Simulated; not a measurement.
## YbS (Fm-3m): from the cell to its phonons

Wanted: phonon frequencies of YbS (Fm-3m) and what follows from them.

Main program and level: unnamed code; DFT PBEsol+U, scalar-relativistic, plane waves, PAW.

The database entry behind the starting cell differs from later determinations by our own check (about 0.3 % short), so it need not match the best structure at ambient conditions.

## (1) The starting structure

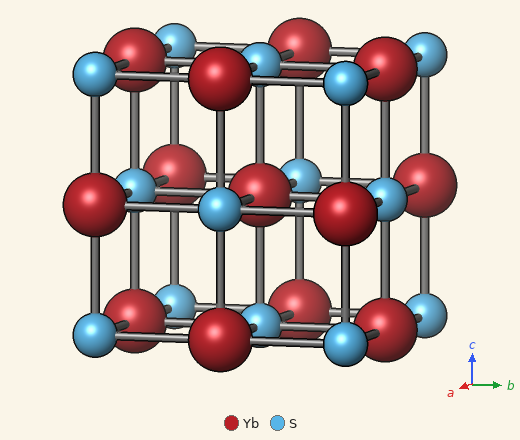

The starting structure, seen slightly off an axis (ytterbium red, sulfur blue). This picture shows the conventional cell, with its axes. Some periodic images of atoms are drawn too.

## (2) Relaxation

Harmonic phonons are second derivatives at a point where the forces vanish, and they are wanted at zero stress, so atoms and cell are relaxed first.

Contents of input.yaml:

```yaml
crystal:
  lattice:
    - [0.0, 2.8385, 2.8385]
    - [2.8385, 0.0, 2.8385]
    - [2.8385, 2.8385, 0.0]
  atoms:
    - { symbol: Yb, position: [0.5, 0.5, 0.5] }
    - { symbol: S, position: [0.0, 0.0, 0.0] }
kpoints:
  mp_grid: { grid: [8, 8, 8] }
hamiltonian:
  xc: pbesol
  hubbard: { sites: [{ species: Yb, l: f, u_eff: 6.0 }] }
scf:
  occupations: { method: gaussian, width: 0.02 }
output:
  forces: true
  stress: true
  eigenvalues: true
  write_density: true
  write_potential: true
  elf: true
  volumetric_format: npy
relax:
  adjacent_minimum: "off"
  f_tol: 0.005
  max_steps: 80
  cell: { stress_tol: 0.05 }
```

Started as:

```
> dft run input.yaml --threads 4 --pin off --max-ram 7168MiB --backend cpu --events-out ev --progress --plain --runs-dir out
```

Numbers of over 12 decimals in the logs are rounded to 6 here.

Log:

```text
Yb: projections on atomic orbitals take those of the free atom [Kr 4d10] 4f14 5s2 5p6 5d0 6s2, of charge +0.00 (hamiltonian.pseudopotentials.projection_atoms); the dataset's partial waves leave at most 1.5e-4 of an orbital's norm unspanned inside its sphere
S: projections on atomic orbitals take those of the free atom [Ne] 3s2 3p4, of charge +0.00 (hamiltonian.pseudopotentials.projection_atoms); the dataset's partial waves leave at most 1.6e-7 of an orbital's norm unspanned inside its sphere
Engine: dft, aarch64-unknown-linux-gnu
Pseudopotentials: kind: paw
Pseudopotential: Yb, paw, valence charge 24, recommended cutoff 420 eV (normal), Yb.paw
Pseudopotential: S, paw, valence charge 6, recommended cutoff 420 eV (normal), S.paw
Functional definition: PBEsol
  exchange = pbesol_x
  correlation = pbesol_c
Crystal: 2 atoms, lattice volume = 45.740 Å³
Basis set: ecut = 420 eV, 893 PW (Γ), exchange–correlation on 54×54×54 points (8 copies of the dense FFT grid, shifted against one another)
Bands: 19, of which v1, the nominal top of the filled ones, is band 15 counted from 1 (14 counted from 0)
Symmetry: 48 space group operations
Space group: Fm-3m (ITA 225), of the structure as read, at distance tolerance 3.6e-5 Å
k-points: 29 of 512
Non-local potential: Yb, projectors of the file, l = 0: 3, l = 1: 2, l = 2: 2, l = 3: 3
Non-local potential: S, projectors of the file, l = 0: 2, l = 1: 2, l = 2: 2
PAW form: soft (Blöchl's): semilocal exchange-correlation on the pseudo side does not see the compensation charge
PAW frozen core: Yb, regenerated for the run's functional, and the local potential with it (the file was generated under x = pbe(κ = 0.804, μ = 0.219515), c = pbe(β = 0.066725))
PAW frozen core: S, regenerated for the run's functional, and the local potential with it (the file was generated under x = pbe(κ = 0.804, μ = 0.219515), c = pbe(β = 0.066725))
PAW one-centre angular grid: Yb, 590 points (default); XC on 64 Gauss nodes
PAW one-centre angular grid: S, 110 points (default); XC on 64 Gauss nodes
Initial density: superposition of atomic densities (chi_scale 0.1, normalization cell)
Initial wavefunctions: pseudopotential atomic-orbital guess
Functional: x = pbesol(κ = 0.804, μ = 0.123457), c = pbesol(β = 0.046)
SCF iter   1: F=—  HF=-14565.696144 eV  |F-HF|=—  |Δ(HF+E_count)|=         —  Δρ=4.83e-2  dr2=1.15e0  ethr=3.10e-3  ⟨swp⟩=5.2  Hψ=2692  notcnv=0
preconditioner: auto → none  [insulator: Δε(μ)=1.706 eV  Ē_g=11.956 eV  σ=0.020 eV  W_gap=1.00  n_scr=14 (ndim 8)  ℏωp=29.1 eV  f_vac=0.000  D(μ)=0.00/eV (n_scr^D=0)  ε∞_Penn≈6.9]
SCF iter   2: F=—  HF=-14565.711960 eV  |F-HF|=—  |Δ(HF+E_count)|=   1.58e-2  Δρ=4.84e-2  dr2=8.00e-1  ethr=3.10e-3  ⟨swp⟩=3.4  Hψ=1485  notcnv=0  defer=1
SCF iter   3: F=—  HF=-14565.457152 eV  |F-HF|=—  |Δ(HF+E_count)|=   2.55e-1  Δρ=2.39e-2  dr2=2.27e-1  ethr=2.67e-3  ⟨swp⟩=2.9  Hψ=1436  notcnv=0
SCF iter   4: F=—  HF=-14565.417280 eV  |F-HF|=—  |Δ(HF+E_count)|=   3.99e-2  Δρ=1.07e-2  dr2=4.62e-2  ethr=7.58e-4  ⟨swp⟩=2.8  Hψ=1142  notcnv=0
SCF iter   5: F=—  HF=-14565.417185 eV  |F-HF|=—  |Δ(HF+E_count)|=   9.59e-5  Δρ=3.10e-3  dr2=3.63e-3  ethr=1.54e-4  ⟨swp⟩=3.0  Hψ=1201  notcnv=0
SCF iter   6: F=—  HF=-14565.416566 eV  |F-HF|=—  |Δ(HF+E_count)|=   6.19e-4  Δρ=1.69e-3  dr2=1.07e-3  ethr=1.21e-5  ⟨swp⟩=1.5  Hψ=814  notcnv=0
SCF iter   7: F=—  HF=-14565.416306 eV  |F-HF|=—  |Δ(HF+E_count)|=   2.60e-4  Δρ=1.57e-4  dr2=7.45e-6  ethr=3.55e-6  ⟨swp⟩=2.1  Hψ=961  notcnv=0
SCF iter   8: F=—  HF=-14565.416302 eV  |F-HF|=—  |Δ(HF+E_count)|=   3.30e-6  Δρ=3.54e-5  dr2=3.86e-7  ethr=2.48e-8  ⟨swp⟩=2.6  Hψ=895  notcnv=0
SCF iter   9: F=-14565.416302 eV  HF=-14565.416302 eV  |F-HF|=8.99e-10  |Δ(HF+E_count)|=   1.15e-7  Δρ=2.25e-6  dr2=7.95e-10  ethr=3.33e-10  ⟨swp⟩=11.8  Hψ=4888  notcnv=0
SCF 1 converged in 9 iterations: F = -14565.416302 eV  dr2 = 7.95e-10
  greatest PAW one-centre occupation: 0.996 electrons in one spin orbital (limit 2), on the Yb atom at site 0 (counted from 0), in its partial waves of l = 0
relax step   1: F+E_penalty+E_count = -14565.41630228 eV  Δ(F+E_penalty+E_count) = +0.000e0 eV  max|allowed force component| = 6.403e-29 eV/Å  Δτ_max = 0.0000 Å  P = -2.414 GPa  Ω = 45.740 Å³  (9 SCF iters, dr2 threshold 1.00e-7 eV, accepted)
Crystal: 2 atoms, lattice volume = 42.901 Å³
Basis set: ecut = 420 eV, 869 PW (Γ), exchange–correlation on 54×54×54 points (8 copies of the dense FFT grid, shifted against one another)
Initial density: handed on by an earlier stage of this run
Initial wavefunctions: those handed on with the density
iter 1 solved again at ethr=9.93e-6 eV; its pass at ethr=3.10e-3 eV (dr2=2.98e-3 eV) is discarded
SCF iter   1: F=—  HF=-14565.428462 eV  |F-HF|=—  |Δ(HF+E_count)|=         —  Δρ=3.75e-3  dr2=2.96e-3  ethr=9.93e-6  ⟨swp⟩=2.0  Hψ=4133  notcnv=0
preconditioner: auto → none  [insulator: Δε(μ)=0.463 eV  Ē_g=11.526 eV  σ=0.020 eV  W_gap=1.00  n_scr=14 (ndim 8)  ℏωp=30.0 eV  f_vac=0.000  D(μ)=0.00/eV (n_scr^D=0)  ε∞_Penn≈7.8]
SCF iter   2: F=—  HF=-14565.429853 eV  |F-HF|=—  |Δ(HF+E_count)|=   1.39e-3  Δρ=3.46e-3  dr2=5.10e-3  ethr=9.88e-6  ⟨swp⟩=3.0  Hψ=1397  notcnv=0
SCF iter   3: F=—  HF=-14565.427486 eV  |F-HF|=—  |Δ(HF+E_count)|=   2.37e-3  Δρ=7.37e-4  dr2=2.75e-4  ethr=9.88e-6  ⟨swp⟩=3.4  Hψ=1492  notcnv=0
SCF iter   4: F=—  HF=-14565.427485 eV  |F-HF|=—  |Δ(HF+E_count)|=   1.07e-6  Δρ=2.33e-4  dr2=2.19e-5  ethr=9.17e-7  ⟨swp⟩=2.0  Hψ=992  notcnv=0
SCF iter   5: F=—  HF=-14565.427478 eV  |F-HF|=—  |Δ(HF+E_count)|=   6.87e-6  Δρ=4.23e-5  dr2=1.01e-6  ethr=7.29e-8  ⟨swp⟩=2.3  Hψ=874  notcnv=0
SCF iter   6: F=-14565.427478 eV  HF=-14565.427478 eV  |F-HF|=4.19e-8  |Δ(HF+E_count)|=   2.89e-7  Δρ=1.35e-5  dr2=4.05e-8  ethr=6.67e-10  ⟨swp⟩=12.2  Hψ=5358  notcnv=0
SCF 2 converged in 6 iterations: F = -14565.427478 eV  dr2 = 4.05e-8
  Residual-converged pass: ⟨swp⟩=1.0  Hψ=668  notcnv=0  max |occ|·‖R‖ = 7.1e-9 eV (tolerance 1.0e-8 eV)  dr2=4.05e-8  dr2_onsite=1.60e-8  max |Δocc| = 1.5e-82
relax step   2: F+E_penalty+E_count = -14565.42747774 eV  Δ(F+E_penalty+E_count) = -1.118e-2 eV  max|allowed force component| = 2.630e-29 eV/Å  Δτ_max = 0.0000 Å  P = +1.489 GPa  Ω = 42.901 Å³  energy of the carried Pulay correction = +1.105e-3 eV  (6 SCF iters, dr2 threshold 2.00e-7 eV, accepted)
Crystal: 2 atoms, lattice volume = 43.942 Å³
iter 1 solved again at ethr=1.31e-6 eV; its pass at ethr=3.10e-3 eV (dr2=3.94e-4 eV) is discarded
SCF iter   1: F=—  HF=-14565.431680 eV  |F-HF|=—  |Δ(HF+E_count)|=         —  Δρ=1.55e-3  dr2=5.45e-4  ethr=1.31e-6  ⟨swp⟩=2.5  Hψ=3765  notcnv=0
preconditioner: auto → none  [insulator: Δε(μ)=0.656 eV  Ē_g=11.517 eV  σ=0.020 eV  W_gap=1.00  n_scr=14 (ndim 8)  ℏωp=29.6 eV  f_vac=0.000  D(μ)=0.00/eV (n_scr^D=0)  ε∞_Penn≈7.6]
SCF iter   2: F=—  HF=-14565.431924 eV  |F-HF|=—  |Δ(HF+E_count)|=   2.45e-4  Δρ=1.44e-3  dr2=8.95e-4  ethr=1.31e-6  ⟨swp⟩=3.0  Hψ=1347  notcnv=0
SCF iter   3: F=—  HF=-14565.431510 eV  |F-HF|=—  |Δ(HF+E_count)|=   4.14e-4  Δρ=2.81e-4  dr2=4.38e-5  ethr=1.31e-6  ⟨swp⟩=2.1  Hψ=1029  notcnv=0
SCF iter   4: F=—  HF=-14565.431503 eV  |F-HF|=—  |Δ(HF+E_count)|=   7.37e-6  Δρ=6.76e-5  dr2=3.04e-6  ethr=1.46e-7  ⟨swp⟩=2.0  Hψ=955  notcnv=0
SCF iter   5: F=-14565.431502 eV  HF=-14565.431502 eV  |F-HF|=3.45e-8  |Δ(HF+E_count)|=   8.77e-7  Δρ=1.43e-5  dr2=4.09e-8  ethr=6.67e-10  ⟨swp⟩=10.3  Hψ=5182  notcnv=0
SCF 3 converged in 5 iterations: F = -14565.431502 eV  dr2 = 4.09e-8
relax step   3: F+E_penalty+E_count = -14565.43150185 eV  Δ(F+E_penalty+E_count) = -4.024e-3 eV  max|allowed force component| = 4.930e-29 eV/Å  Δτ_max = 0.0000 Å  P = -0.091 GPa  Ω = 43.942 Å³  energy of the carried Pulay correction = +6.921e-4 eV  (5 SCF iters, dr2 threshold 2.00e-7 eV, accepted)
[...]
relax step   4: F+E_penalty+E_count = -14565.43154417 eV  Δ(F+E_penalty+E_count) = -4.232e-5 eV  max|allowed force component| = 1.939e-29 eV/Å  Δτ_max = 0.0000 Å  P = -0.002 GPa  Ω = 43.880 Å³  energy of the carried Pulay correction = +7.162e-4 eV  (4 SCF iters, dr2 threshold 2.09e-8 eV, accepted)
Initial wavefunctions: pseudopotential atomic-orbital guess (no wavefunctions were taken with the density)
iter 1 solved again at ethr=8.65e-8 eV; its pass at ethr=3.10e-3 eV (dr2=2.60e-5 eV) is discarded
SCF iter   1: F=—  HF=-14565.430896 eV  |F-HF|=—  |Δ(HF+E_count)|=         —  Δρ=5.14e-5  dr2=2.56e-7  ethr=8.65e-8  ⟨swp⟩=5.1  Hψ=4924  notcnv=0
preconditioner: auto → none  [insulator: Δε(μ)=0.627 eV  Ē_g=11.505 eV  σ=0.020 eV  W_gap=1.00  n_scr=14 (ndim 8)  ℏωp=29.7 eV  f_vac=0.000  D(μ)=0.00/eV (n_scr^D=0)  ε∞_Penn≈7.6]
SCF iter   2: F=—  HF=-14565.430896 eV  |F-HF|=—  |Δ(HF+E_count)|=   6.29e-8  Δρ=8.76e-5  dr2=2.44e-6  ethr=8.54e-10  ⟨swp⟩=3.1  Hψ=1391  notcnv=0
SCF iter   3: F=—  HF=-14565.430896 eV  |F-HF|=—  |Δ(HF+E_count)|=   2.44e-7  Δρ=3.64e-5  dr2=4.47e-7  ethr=8.54e-10  ⟨swp⟩=3.1  Hψ=1196  notcnv=0
SCF iter   4: F=—  HF=-14565.430895 eV  |F-HF|=—  |Δ(HF+E_count)|=   2.92e-7  Δρ=9.06e-6  dr2=2.09e-8  ethr=8.54e-10  ⟨swp⟩=2.3  Hψ=1013  notcnv=0
SCF iter   5: F=—  HF=-14565.430895 eV  |F-HF|=—  |Δ(HF+E_count)|=   1.15e-8  Δρ=1.95e-6  dr2=6.61e-10  ethr=6.97e-11  ⟨swp⟩=2.2  Hψ=1021  notcnv=0
SCF iter   6: F=—  HF=-14565.430895 eV  |F-HF|=—  |Δ(HF+E_count)|=  4.60e-10  Δρ=1.55e-7  dr2=2.78e-12  ethr=1.00e-12  ⟨swp⟩=6.1  Hψ=3710  notcnv=0
SCF iter   7: F=-14565.430895 eV  HF=-14565.430895 eV  |F-HF|=5.46e-12  |Δ(HF+E_count)|=  5.46e-12  Δρ=2.71e-8  dr2=1.39e-13  ethr=1.00e-12  ⟨swp⟩=5.7  Hψ=2577  notcnv=0
SCF 5 converged in 7 iterations: F = -14565.430895 eV  dr2 = 1.39e-13
relax step   5: F+E_penalty+E_count = -14565.43089535 eV  Δ(F+E_penalty+E_count) = +6.488e-4 eV  max|allowed force component| = 2.952e-29 eV/Å  Δτ_max = 0.0000 Å  P = -0.017 GPa  Ω = 43.880 Å³  stress off target by 1.66e-2 GPa  SCF on the basis re-selected at this cell (its energy is not comparable with the rows above)  (7 SCF iters)
basis re-selected at this cell: Δ(F+E_penalty+E_count) = +6.488e-4 eV, ΔP = -0.015 GPa vs the last step (what re-selecting the basis moved, of the pressure what is left beyond the Pulay correction that the steps carried, after the strain that the cell walked since its last selection, with what the two solves' SCF thresholds leave and, on support functions, any second-order correction that the steps lacked; it is no m [...]
SCF converged after 7 iterations
Free energy (F): -14565.430895 eV
Harris-Foulkes:  -14565.430895 eV  (|F-HF|=5.46e-12)
Internal energy: -14565.430895 eV  (E = F + TS)
E sigma→0 (E₀):  -14565.430895 eV
Fermi energy:    11.497371 eV
--- Per-component energies (eV) ---
  E_band       = 51.623008
  E_kinetic    = 463.556774
  E_local      = -6279.874462  (includes V_loc(G=0)·N_el)
  E_nonlocal   = 594.092055
  E_hartree    = 2754.306086
  E_xc         = -259.221810
  E_vxc        = -291.573486  (∫ρ·V_xc dr)
  E_hubbard    = 0.188668  (on-site DFT+U / exact-exchange correction)
  E_vhub       = -41.433062  (the Hubbard potential's part of the band-sum identity)
  E_paw        = -7827.903646  (= ΣΔE_a)
  E_vpaw       = 98.242986  (= ΣTr[D̂ρ^β])
  E_aug_tail   = 0.000004  (compensation charges beyond the density's cutoff)
  E_ewald      = -4011.765708
  E_core_change = 1.191143  (= ΣΔE_core)
  E_smearing   = -0.000000  (= −TS)
  E_closure    = -0.000000  (closes the sum)
  Σ components = -14565.430895   (vs F -14565.430895, Δ=0.00e0)
--- Forces (eV/Å), atoms counted from 1 ---
  atom   1  Yb     0.00000000     0.00000000    -0.00000000
  atom   2  S     -0.00000000     0.00000000     0.00000000
  max |Σ_I F_I| component: 5.88e-29 eV/Å
--- Stress (GPa, compression-positive) ---
       -0.016606       0.000000      -0.000000
       -0.000000      -0.016606      -0.000000
        0.000000      -0.000000      -0.016606
  P = ⅓ Tr σ = -0.0166 GPa (-0.166 kbar)
--- Band table (eV; the first three rows and the last of 29) ---
  k-point 0: bands = [... 11 lower, 10.4241, 11.1843, 11.1843, 11.1843, 13.7117, 14.1577, 14.1577, 14.1577]
  k-point 1: bands = [... 11 lower, 10.4247, 10.8259, 10.9477, 10.9477, 14.0620, 14.4932, 14.4932, 14.7936]
  k-point 2: bands = [... 11 lower, 10.4262, 10.5399, 10.6120, 10.6120, 14.3078, 15.3606, 15.3606, 16.4547]
  k-point 28: bands = [... 11 lower, 10.3701, 10.4006, 10.4086, 10.5014, 15.0561, 15.0561, 16.1257, 18.0832]
Occupation matrices written to <dir>
--- Relaxed structure (4 steps of the walk, 4 accepted, 1 SCFs on fresh bases) ---
  F+E_penalty+E_count = -14565.43089535 eV   max|allowed force component| = 2.952e-29 eV/Å   (the final SCF, on the basis selected at the relaxed cell)
  cell:  # Å, volume = 43.8804 Å³
    - [0, 2.799497, 2.799497]
    - [2.799497, 0, 2.799497]
    - [2.799497, 2.799497, 0]
  atoms:
    - { symbol: Yb, position: [0.5, 0.5, 0.5] }
    - { symbol: S, position: [0, 0, 0] }
```

Wall time 3.4 s (4 threads of Arm Neoverse V2, shared host); peak memory 0.37 GiB; 11 s of CPU time.

Step by step:

| step | energy less that of the first step (eV) | largest force component (eV/Å) | pressure (GPa) | volume (Å³) |
| --- | --- | --- | --- | --- |
| 1 | 0.0000 | 0.0000 | -2.41 | 45.74 |
| 2 | -0.0112 | 0.0000 | 1.49 | 42.90 |
| 3 | -0.0152 | 0.0000 | -0.09 | 43.94 |
| 4 | -0.0152 | 0.0000 | 0.00 | 43.88 |
| 5* | -0.0146 | 0.0000 | -0.02 | 43.88 |

Relaxation steps marked * repeat the geometry before them on a plane-wave basis chosen anew for their cell, so energy and pressure can jump there.

Forces are held to the 48 operations that the run works with; a distortion that breaks them can't arise in this run.

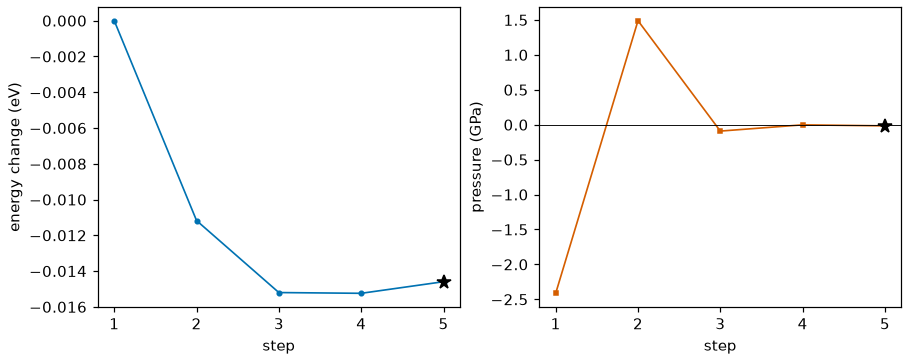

Energy and pressure along the relaxation. Stars mark steps on a basis chosen anew.

| conventional cell, symmetrised | before | after | change |
| --- | --- | --- | --- |
| a (Å) | 5.677 | 5.599 | -1.4 % |
| b (Å) | 5.677 | 5.599 | -1.4 % |
| c (Å) | 5.677 | 5.599 | -1.4 % |
| volume (Å³/atom) | 22.87 | 21.94 | -4.1 % |

Final coordinates:

```xyz
2
Lattice="0.0000 2.7995 2.7995 2.7995 0.0000 2.7995 2.7995 2.7995 0.0000" Properties=species:S:1:pos:R:3 pbc="T T T"
Yb    2.7995    2.7995    2.7995
S     0.0000    0.0000    0.0000
```

This step gave:

```
pressure           : -0.01661 GPa
gap on the k-mesh  : 0.6262 eV
volume per atom    : 21.94 Å³
direct gap on mesh : 1.018 eV
```

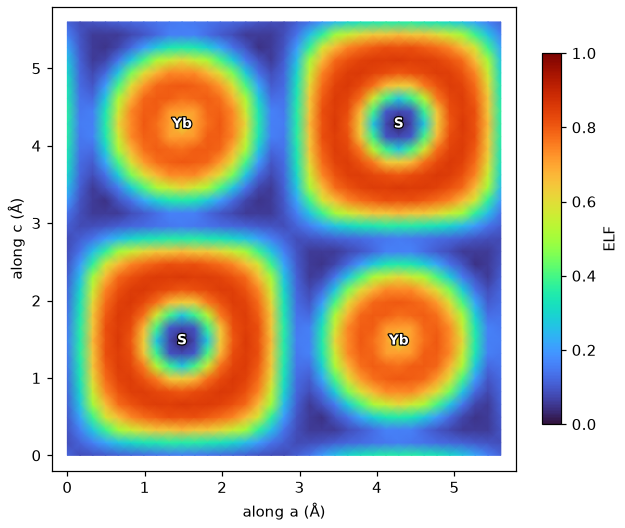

ELF in the ac plane of the conventional cell at fractional y = 0.000, with atoms of Yb and S within 0.2 Å of it. It is the smooth field of the valence electrons, not physical close to the nuclei. The map starts off the cell's origin, so that atoms lie inside it.

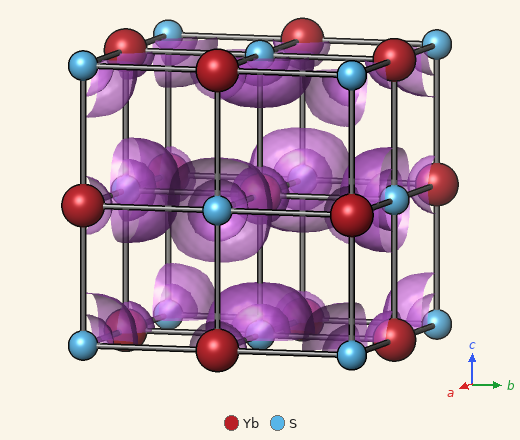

Surface of ELF = 0.78.

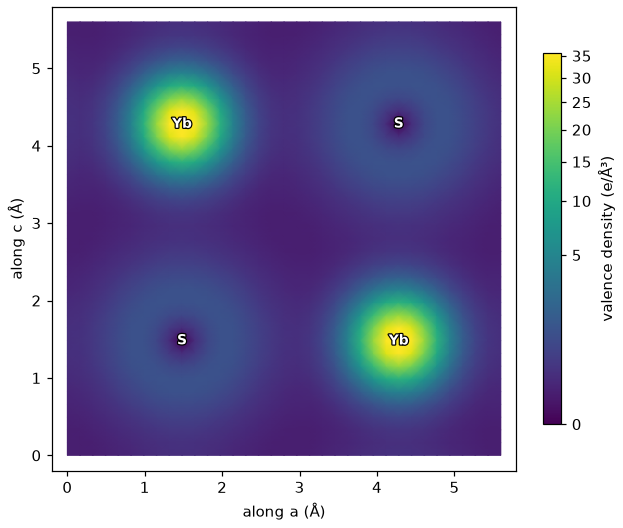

Valence density in the ac plane of the conventional cell at fractional y = 0.000, with atoms of Yb and S within 0.2 Å of it. It is the smooth field of the valence electrons, not physical close to the nuclei. The map starts off the cell's origin, so that atoms lie inside it. The colour scale is stretched toward low values.

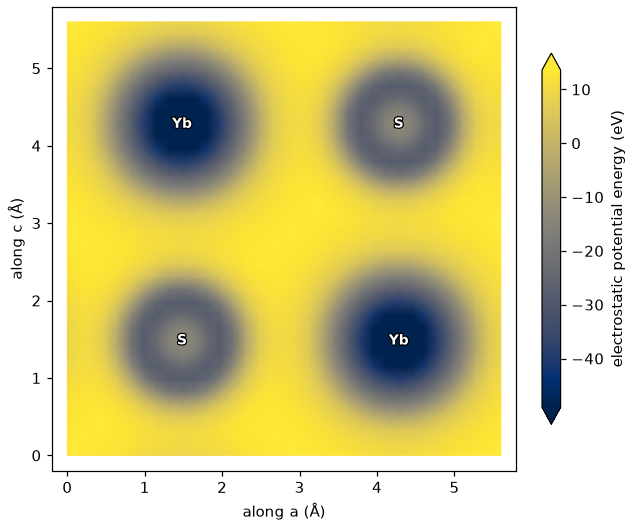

Electrostatic potential energy in the ac plane of the conventional cell at fractional y = 0.000, with atoms of Yb and S within 0.2 Å of it. With pseudopotentials it is smooth inside the atoms' cores, unlike the true potential. The map starts off the cell's origin, so that atoms lie inside it.

In this step the volume went from 22.87 to 21.94 Å³/atom.

## (3) Tight relaxation

Phonons need a cell at rest on their own settings, so the relaxation is repeated with tight tolerances on forces and stress on the k mesh and occupations of the first response run.

input.yaml, the sections that differ from step 2:

```yaml
crystal:
  lattice:
    - [0.0, 2.7994971509, 2.7994971509]
    - [2.7994971509, 0.0, 2.7994971509]
    - [2.7994971509, 2.7994971509, 0.0]
  atoms:
    - { symbol: Yb, position: [0.5, 0.5, 0.5] }
    - { symbol: S, position: [0.0, 0.0, 0.0] }
scf:
  occupations: { method: fixed }
output:
  forces: true
  stress: true
  eigenvalues: true
relax:
  adjacent_minimum: "off"
  f_tol: 0.001
  max_steps: 60
  cell: { stress_tol: 0.01 }
# kpoints, hamiltonian: as in step 2
```

Log:

```text
[...]
Crystal: 2 atoms, lattice volume = 43.880 Å³
Basis set: ecut = 420 eV, 869 PW (Γ), exchange–correlation on 54×54×54 points (8 copies of the dense FFT grid, shifted against one another)
Bands: 19, of which v1, the nominal top of the filled ones, is band 15 counted from 1 (14 counted from 0)
Symmetry: 48 space group operations
[...]
k-points: 29 of 512
[...]
k-point 28: bands = [... 11 lower, 10.3741, 10.4046, 10.4126, 10.5054, 15.0600, 15.0600, 16.1304, 18.0883]
Occupation matrices written to <dir>
--- Relaxed structure (3 steps of the walk, 3 accepted, 1 SCFs on fresh bases) ---
[...]
cell:  # Å, volume = 43.8686 Å³
    - [0, 2.799247, 2.799247]
    - [2.799247, 0, 2.799247]
    - [2.799247, 2.799247, 0]
  atoms:
    - { symbol: Yb, position: [0.5, 0.5, 0.5] }
    - { symbol: S, position: [0, 0, 0] }
[key lines of the parts left out:]
SCF converged after 5 iterations
Free energy (F): -14565.430900 eV
Fermi energy:    11.188605 eV
P = ⅓ Tr σ = 0.0002 GPa (0.002 kbar)
```

Run time: 2.6 s. Hardware: 4 threads; peak memory 0.36 GiB.

Little changed from the start: no atom moved by 0.005 Å and no cell edge by 0.1 %.

Numbers from this step:

| Property | Result |
| --- | --- |
| pressure | 2.50e-4 GPa |
| gap on the k-mesh | 0.6248 eV |
| volume per atom | 21.93 Å³ |
| direct gap on mesh | 1.017 eV |

The forces vanish by symmetry and the pressure is 0.000 GPa, within the tolerances set. The cell now holds 21.93 Å³/atom.

(Continued in part 2 of 2.)

[Logs are printed without paths, hosts, clocks, repeated set-up lines and the standing remarks that a program may print on its own settings, such as how far it seeks lower states.]

[Hosts, paths, dates, database ids (printed as entryN), source tags and the programs' standing remarks are cut or masked in the printed files.]
